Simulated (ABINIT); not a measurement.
# Phonon dispersion of Sb

Sb, cubic, space group Pm3̄m (No. 221); a = 3.039 Å. Frequencies computed with LDA in ABINIT by linear response on a 4 × 4 × 4 mesh of wavevectors, at the computed lattice constants.

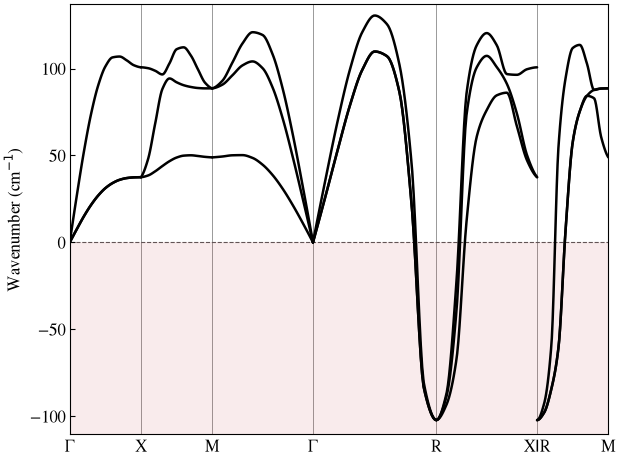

Imaginary frequencies are drawn below zero, as usual. Three branches dip below zero; the softest mode has 102i cm⁻¹, at R. A static lattice of this kind isn't a minimum of the energy with LDA: displacing the atoms along the softest mode lowers it. Vibrations at finite temperature, which this calculation leaves out, can still hold such a structure together.

This is not the usual form of Sb, which has the space group R3̄m.

Wall times in the study that this comes from, which may hold more runs than are used here (ABINIT, LDA, Sb, 1 atom, k-mesh 12×12×12, cutoff 36 Ha), on shared hosts:

| run | q-mesh | hardware | wall time |
| --- | --- | --- | --- |
| single point | – | 4 MPI ranks of Arm Neoverse V1 | 12 s |
| phonons by linear response | 4×4×4 | 4 MPI ranks of Arm Neoverse V1 | 35 min |
| phonon dispersion | 4×4×4 | 1 thread of Arm Neoverse V1 | 0.53 s |

Each time is that of one step. Some steps read the files of earlier runs, which need not all be listed here.
